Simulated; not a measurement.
# SiH₂ (triplet): correlated methods under varied settings at distance Si1–H2 = 2.436 Å

Aim: run SiH₂ (triplet) at one geometry under a spread of methods and options, and see what each costs and gives.

Method: the settings change from run to run; program: unnamed code, Gaussian basis.

17 further runs of the same task are left out: 14 that didn't finish, 3 set aside as unsound or not needed.

## 1. What is computed

The geometry derives from a PBE0/def2-TZVP stationary point (not a proven minimum). One bond is set to the value named and the two fragments are kept rigid.

3 atoms, charge 0, spin multiplicity 3.

Atoms are counted from 1 here; the program's logs count them from 0.

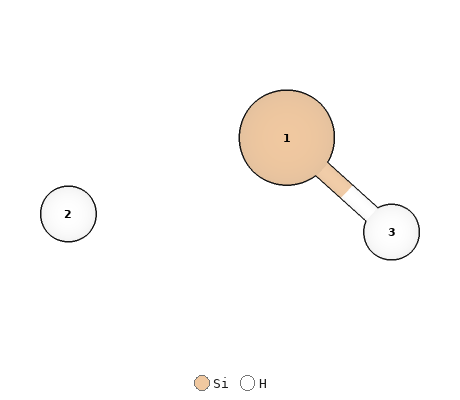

The geometry (silicon light orange, hydrogen white); atoms are numbered from 1 in the order of the file.

## 2. HF/6-31G*

Contents of in.yaml:

```yaml
crystal:
  periodic: [false, false, false]
  atoms:
    - {symbol: Si, position_ang: [0.000000, -0.066958, 0.027365]}
    - {symbol: H, position_ang: [0.000000, 1.175040, -2.068235]}
    - {symbol: H, position_ang: [0.000000, 0.690694, 1.305739]}
basis:
  gaussian: {orbitals: "6-31G*"}
magnetization: {spin_polarized: true, initial_magnetization: 2}
hamiltonian: {xc: hf}
output: {forces: true, orbitals: {seedname: orbitals}}
```

On the command line:

```sh
$ dft run in.yaml --threads 1 --pin off --events-out ev --progress --plain --max-ram 2393MiB
```

The program printed:

```text
Functional definition: HF
  name "HF"
  cite "Fock, Z. Phys. 61, 126 (1930) doi:10.1007/BF01340294"
  parent pbe
  exchange = exact_x
  correlation = 0
230 factors; integrals over basis functions are off by at most 8.3e-4 eV
mean field evaluation 1: about -7887.9044 eV, gradient 5.8e0 eV
mean field evaluation 2: about -7887.9061 eV, gradient 5.8e0 eV
mean field evaluation 4: about -7888.7804 eV, gradient 1.9e0 eV
mean field evaluation 8: about -7888.9786 eV, gradient 9.1e-3 eV
mean field evaluation 16: about -7888.7438 eV, gradient 7.7e-1 eV
mean field evaluation 32: about -7888.1037 eV, gradient 6.5e-1 eV
mean field -7888.97856255 eV, -289.9146148321 hartree, gradient 2.4e-5 eV, S^2 2.189549; 2 other end points of the search recorded, 0 dependent functions left out
the calculation of the forces begins
reference -7888.97856255 eV, -289.9146148321 hartree; 9, 7 occupied and 14, 16 virtual orbitals, 230 factors
Total energy: -7888.97856255 eV, -289.9146148321 hartree
Atom 0 at     0.000000    -0.066958     0.027365 Å, force     0.000000     0.147183    -0.898060 eV/Å
Atom 1 at     0.000000     1.175040    -2.068235 Å, force    -0.000000    -0.350871     0.650902 eV/Å
Atom 2 at     0.000000     0.690694     1.305739 Å, force     0.000000     0.203688     0.247158 eV/Å
Dipole moment:     0.000000    -0.013631     0.109497 e Å
```

Wall time 0.15 s (1 thread of Arm Neoverse V2, shared host).

From the report: ⟨S²⟩ of the determinant 2.190 (pure triplet: 2.00).

## 3. NEVPT2(4,5)/def2-SVPD

Contents of in.yaml:

```yaml
crystal:
  periodic: [false, false, false]
  atoms:
    - {symbol: Si, position_ang: [0.000000, -0.066958, 0.027365]}
    - {symbol: H, position_ang: [0.000000, 1.175040, -2.068235]}
    - {symbol: H, position_ang: [0.000000, 0.690694, 1.305739]}
basis:
  gaussian: {orbitals: def2-SVPD}
magnetization: {spin_polarized: false, initial_magnetization: 2}
correlation: {method: sc_nevpt2, electrons: outside_noble_gas, active_space: {window: {electrons: 4, orbitals: 5}}}
```

Same command.

The program printed:

```text
Functional definition: HF
  name "HF"
  cite "Fock, Z. Phys. 61, 126 (1930) doi:10.1007/BF01340294"
  parent pbe
  exchange = exact_x
  correlation = 0
388 factors; integrals over basis functions are off by at most 1.2e-3 eV
mean field evaluation 1: about -7885.7477 eV, gradient 6.5e0 eV
mean field evaluation 2: about -7885.7477 eV, gradient 6.5e0 eV
mean field evaluation 4: about -7886.2859 eV, gradient 1.1e0 eV
mean field evaluation 8: about -7886.2337 eV, gradient 4.1e-1 eV
mean field evaluation 16: about -7886.6533 eV, gradient 2.5e-5 eV
mean field evaluation 32: about -7883.7185 eV, gradient 6.9e0 eV
mean field evaluation 64: about -7886.0474 eV, gradient 8.4e-6 eV
mean field evaluation 96: about -7886.0382 eV, gradient 1.1e0 eV
mean field -7886.65329421 eV, -289.8291627967 hartree, gradient 1.8e-6 eV, S^2 2.000000; 9 other end points of the search recorded, 0 dependent functions left out
reference -7886.65329421 eV, -289.8291627967 hartree; 9, 7 occupied and 31, 33 virtual orbitals, 388 factors
state -7887.63280186 eV, -289.8651590387 hartree
state -7887.63280186 eV, -289.8651590387 hartree; corrected -7889.16651494 eV, -289.9215219550 hartree
Total energy: -7889.16651494 eV, -289.9215219550 hartree
```

Run time: 0.87 s. Hardware: 1 thread of Arm Neoverse V2, shared host.

From the report: 48 determinants; active occupations 1.87, 1.00, 1.00, 0.12, 0.02.

## 4. BCCD on ROHF/6-31++G**

Contents of in.yaml:

```yaml
crystal:
  periodic: [false, false, false]
  atoms:
    - {symbol: Si, position_ang: [0.000000, -0.066958, 0.027365]}
    - {symbol: H, position_ang: [0.000000, 1.175040, -2.068235]}
    - {symbol: H, position_ang: [0.000000, 0.690694, 1.305739]}
basis:
  gaussian: {orbitals: "6-31++G**"}
magnetization: {spin_polarized: false, initial_magnetization: 2}
correlation: {method: bccd, electrons: outside_noble_gas}
```

Launched as before.

The program printed:

```text
Functional definition: HF
  name "HF"
  cite "Fock, Z. Phys. 61, 126 (1930) doi:10.1007/BF01340294"
  parent pbe
  exchange = exact_x
  correlation = 0
301 factors; integrals over basis functions are off by at most 1.3e-3 eV
mean field evaluation 1: about -7887.7392 eV, gradient 6.4e0 eV
mean field evaluation 2: about -7887.7415 eV, gradient 6.4e0 eV
mean field evaluation 4: about -7888.3598 eV, gradient 1.1e0 eV
mean field evaluation 8: about -7888.2715 eV, gradient 5.9e-1 eV
mean field evaluation 16: about -7888.7499 eV, gradient 2.1e-6 eV
mean field evaluation 32: about -7888.2686 eV, gradient 2.2e-1 eV
mean field evaluation 64: about -7887.9628 eV, gradient 6.4e0 eV
mean field evaluation 96: about -7886.9296 eV, gradient 8.5e0 eV
mean field evaluation 128: about -7888.1439 eV, gradient 5.2e-3 eV
mean field evaluation 160: about -7885.6152 eV, gradient 3.2e0 eV
mean field evaluation 192: about -7884.8691 eV, gradient 4.1e0 eV
mean field -7888.74990422 eV, -289.9062117933 hartree, gradient 2.2e-6 eV, S^2 2.000000; 8 other end points of the search recorded, 0 dependent functions left out
determinant -7888.74990422 eV, -289.9062117933 hartree, with singles and doubles -7891.32452763 eV, -290.0008274587 hartree
determinant -7888.14390252 eV, -289.8839416416 hartree, with singles and doubles -7890.54837777 eV, -289.9723044773 hartree
5 core orbitals not correlated: weight in the atoms' cores, before any rotation towards them, 1.000 or more for the frozen orbitals, at most 0.000 for the correlated occupied ones
reference -7888.74990422 eV, -289.9062117933 hartree; 4, 2 occupied and 26, 28 virtual orbitals, 301 factors
second order -1.74675794 eV of doubles, -0.08275186 eV of singles
cycle   1  -2.63315603 eV  change   -1.1e-1 eV  update   3.7e-2
cycle   2  -2.61581569 eV  change    1.7e-2 eV  update   1.9e-2
cycle   3  -2.60300502 eV  change    1.3e-2 eV  update   1.2e-2
cycle   4  -2.60133460 eV  change    1.7e-3 eV  update   6.9e-3
cycle   5  -2.60225527 eV  change   -9.2e-4 eV  update   4.3e-3
cycle   6  -2.60389747 eV  change   -1.6e-3 eV  update   2.6e-3
cycle   7  -2.60523774 eV  change   -1.3e-3 eV  update   1.5e-3
cycle   8  -2.60582779 eV  change   -5.9e-4 eV  update   8.4e-4
cycle   9  -2.60631361 eV  change   -4.9e-4 eV  update   4.2e-4
cycle  10  -2.60648776 eV  change   -1.7e-4 eV  update   2.4e-4
cycle  11  -2.60658856 eV  change   -1.0e-4 eV  update   1.3e-4
cycle  12  -2.60672000 eV  change   -1.3e-4 eV  update   7.3e-5
cycle  13  -2.60678011 eV  change   -6.0e-5 eV  update   4.1e-5
cycle  14  -2.60677994 eV  change    1.7e-7 eV  update   1.8e-5
cycle  15  -2.60677102 eV  change    8.9e-6 eV  update   6.1e-6
cycle  16  -2.60676933 eV  change    1.7e-6 eV  update   2.5e-6
Total energy: -7891.35667355 eV, -290.0020087993 hartree
```

Wall time 0.93 s (1 thread of Arm Neoverse V2, shared host).

From the report: correlation -2.6068 eV; largest double amplitude 0.10.

## 5. CASCI(2,7)/6-31G

Edit in.yaml of step 4 so:

```diff
@@ -7,4 +7,4 @@
 basis:
-  gaussian: {orbitals: "6-31++G**"}
+  gaussian: {orbitals: 6-31G}
 magnetization: {spin_polarized: false, initial_magnetization: 2}
-correlation: {method: bccd, electrons: outside_noble_gas}
+correlation: {active_space: {window: {electrons: 2, orbitals: 7}, fixed_orbitals: true}}
```

Same command.

The program printed:

```text
Functional definition: HF
  name "HF"
  cite "Fock, Z. Phys. 61, 126 (1930) doi:10.1007/BF01340294"
  parent pbe
  exchange = exact_x
  correlation = 0
204 factors; integrals over basis functions are off by at most 2.0e-4 eV
mean field evaluation 1: about -7887.3853 eV, gradient 5.4e0 eV
mean field evaluation 2: about -7887.3854 eV, gradient 5.4e0 eV
mean field evaluation 4: about -7887.8315 eV, gradient 9.7e-1 eV
mean field evaluation 8: about -7887.7061 eV, gradient 9.4e-1 eV
mean field evaluation 16: about -7888.2223 eV, gradient 2.6e-6 eV
mean field evaluation 32: about -7887.5902 eV, gradient 1.9e-2 eV
mean field evaluation 64: about -7887.9616 eV, gradient 1.5e0 eV
mean field -7888.22230097 eV, -289.8868227317 hartree, gradient 2.6e-6 eV, S^2 2.000000; 8 other end points of the search recorded, 0 dependent functions left out
reference -7888.22230097 eV, -289.8868227317 hartree; 9, 7 occupied and 8, 10 virtual orbitals, 204 factors
state -7888.22988840 eV, -289.8871015643 hartree
Total energy: -7888.22988840 eV, -289.8871015643 hartree
```

Wall time 0.15 s (1 thread of Arm Neoverse V2, shared host).

From the report: 20 determinants; active occupations 1.00, 1.00, 0.00, 0.00, 0.00, 0.00, 0.00.

## 6. MRCISD+Q(10,7)/cc-pVDZ

Edit in.yaml of step 5 so:

```diff
@@ -7,4 +7,4 @@
 basis:
-  gaussian: {orbitals: 6-31G}
+  gaussian: {orbitals: cc-pVDZ}
 magnetization: {spin_polarized: false, initial_magnetization: 2}
-correlation: {active_space: {window: {electrons: 2, orbitals: 7}, fixed_orbitals: true}}
+correlation: {method: fic_mrcisd_q, electrons: all, active_space: {window: {electrons: 10, orbitals: 7}}}
```

Same command.

The program printed:

```text
Functional definition: HF
  name "HF"
  cite "Fock, Z. Phys. 61, 126 (1930) doi:10.1007/BF01340294"
  parent pbe
  exchange = exact_x
  correlation = 0
275 factors; integrals over basis functions are off by at most 1.2e-3 eV
mean field evaluation 1: about -7888.3000 eV, gradient 6.4e0 eV
mean field evaluation 2: about -7888.3016 eV, gradient 6.4e0 eV
mean field evaluation 4: about -7888.8230 eV, gradient 1.0e0 eV
mean field evaluation 8: about -7888.7432 eV, gradient 5.1e-1 eV
mean field evaluation 16: about -7889.1979 eV, gradient 3.1e-5 eV
mean field evaluation 32: about -7888.5839 eV, gradient 3.1e-1 eV
mean field evaluation 64: about -7888.5866 eV, gradient 1.2e-1 eV
mean field -7889.19787974 eV, -289.9226745902 hartree, gradient 2.5e-6 eV, S^2 2.000000; 7 other end points of the search recorded, 0 dependent functions left out
reference -7889.19787974 eV, -289.9226745902 hartree; 9, 7 occupied and 19, 21 virtual orbitals, 275 factors
state -7890.01152830 eV, -289.9525756232 hartree
contracted CI cycle   1: correlation 0.00000000 eV, 0.0000000000 hartree, residual 1.14e1 eV
contracted CI cycle   2: correlation -2.07780047 eV, -0.0763577589 hartree, residual 2.69e0 eV
contracted CI cycle   3: correlation -2.17619249 eV, -0.0799735991 hartree, residual 6.74e-1 eV
contracted CI cycle   4: correlation -2.18235190 eV, -0.0801999530 hartree, residual 1.84e-1 eV
contracted CI cycle   5: correlation -2.18291776 eV, -0.0802207481 hartree, residual 5.42e-2 eV
contracted CI cycle   6: correlation -2.18296139 eV, -0.0802223513 hartree, residual 1.57e-2 eV
contracted CI cycle   7: correlation -2.18296505 eV, -0.0802224860 hartree, residual 4.54e-3 eV
contracted CI cycle   8: correlation -2.18296535 eV, -0.0802224968 hartree, residual 1.29e-3 eV
state -7890.01152830 eV, -289.9525756232 hartree; corrected -7892.31609577 eV, -290.0372669155 hartree
WARN: 2 active orbitals are nearly empty or full. The corrections depend on them more than the energy does, and are more stable in an active space without them
Total energy: -7892.31609577 eV, -290.0372669155 hartree
```

It took 1.4 s on 1 thread of Arm Neoverse V2, shared host.

From the report: 220 determinants; active occupations 2.00, 2.00, 2.00, 1.86, 1.00, 1.00, 0.13. The report marks this result as in doubt.

[end of part 1 of 2]
